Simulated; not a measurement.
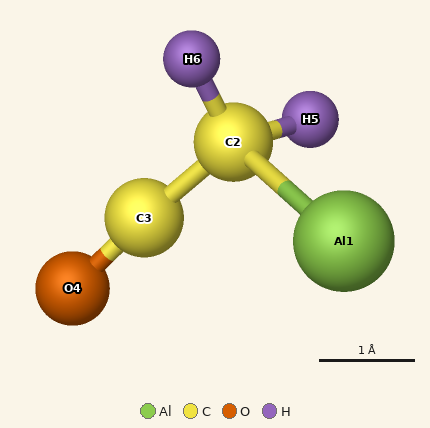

**Figure 1.** The structure as given in the input (ball-and-stick view, seen at a tilt; atoms are numbered from 1 in the order of the input). Sticks mark near contacts.

## C2H2AlO (charge +1): single-point calculation

The run: single-point calculation of C2H2AlO, charge +1. Method and program: RKS PBE0-D4/def2-TZVPP.

The geometry comes from this level: PBE0-D4/def2-TZVP.

Log
```
Functional definition: PBE0
  name "PBE0"
  cite "Adamo & Barone, J. Chem. Phys. 110, 6158 (1999) doi:10.1063/1.478522"
  cite "Perdew, Burke & Ernzerhof, Phys. Rev. Lett. 77, 3865 (1996) doi:10.1103/PhysRevLett.77.3865"
  parent pbe
  parameter a = 0.25
  parameter kappa = 0.804
  parameter beta = 0.06672455060314922
  exchange = (1 - a)*pbe_x(kappa = kappa, mu = beta*pi^2/3) + a*exact_x
  correlation = pbe_c(beta = beta)
929 factors; their error is unknown
mean field evaluation 1: about -10683.6628 eV, gradient 1.1e2 eV
mean field evaluation 2: about -10018.6518 eV, gradient 3.4e2 eV
mean field evaluation 4: about -10731.1457 eV, gradient 4.9e1 eV
mean field evaluation 8: about -10736.2712 eV, gradient 3.7e-1 eV
mean field evaluation 16: about -10736.2912 eV, gradient 4.9e-5 eV
mean field -10736.29118719 eV, -394.5514238097 hartree, gradient 4.9e-5 eV, S^2 0.000000; 0 other end points of the search recorded, 0 dependent functions left out
reference -10736.29121332 eV, -394.5514247700 hartree; 17, 17 occupied and 146, 146 virtual orbitals, 929 factors
Total energy: -10736.38457614 eV, -394.5548557903 hartree
```

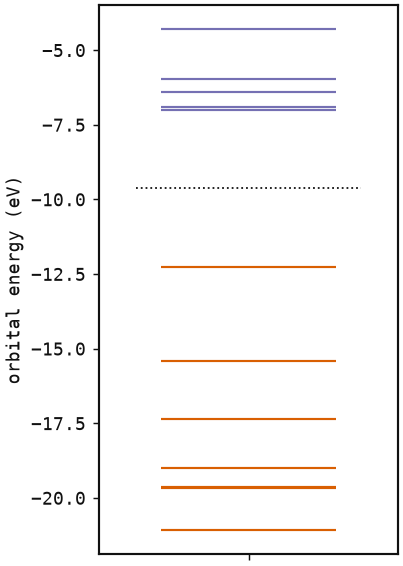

**Figure 2.** Orbital energies near the frontier; the dotted line parts filled from empty levels, and levels within 0.02 eV of each other stand side by side. Highest filled −12.25 eV, lowest empty −7.00 eV, 5.25 eV apart.

This output came from the following input.

Input file
```yaml
crystal:
  periodic: [false, false, false]
  atoms:
    - {symbol: Al, position_ang: [1.920802, 1.121339, -0.687980]}
    - {symbol: C, position_ang: [-0.223030, 0.287040, -0.083069]}
    - {symbol: C, position_ang: [-0.187880, -0.975153, 0.405349]}
    - {symbol: O, position_ang: [-0.046834, -2.026789, 0.797751]}
    - {symbol: H, position_ang: [-0.772311, 0.349403, -1.025669]}
    - {symbol: H, position_ang: [-0.552019, 1.010473, 0.666943]}
basis:
  gaussian: {orbitals: def2-TZVPP}
total_charge: 1
hamiltonian: {xc: pbe0, dispersion: d4}
output: {orbitals: {seedname: orbitals}}
```

Launch command:
```bash
dft run in.yaml --threads 2 --pin off --events-out ev --progress --plain --max-ram 4352MiB
```

Results in brief

```json
{"quantity": "outcome", "value": "converged"}
{"quantity": "total energy", "value": "−10736.3846 eV"}
{"quantity": "mean-field energy", "value": "−10736.2912 eV"}
{"quantity": "dispersion energy", "value": "−0.0934 eV"}
{"quantity": "SCF solution under orbital rotations", "value": "stable"}
{"quantity": "HOMO", "value": "−12.25 eV"}
{"quantity": "LUMO", "value": "−7.00 eV"}
{"quantity": "hardware", "value": "2 threads of Arm Neoverse V1, 95 GiB of memory available, shared host"}
{"quantity": "wall time", "value": "2.2 s (CPU time 4.1 s)"}
{"quantity": "peak memory", "value": "0.29 GiB"}
```
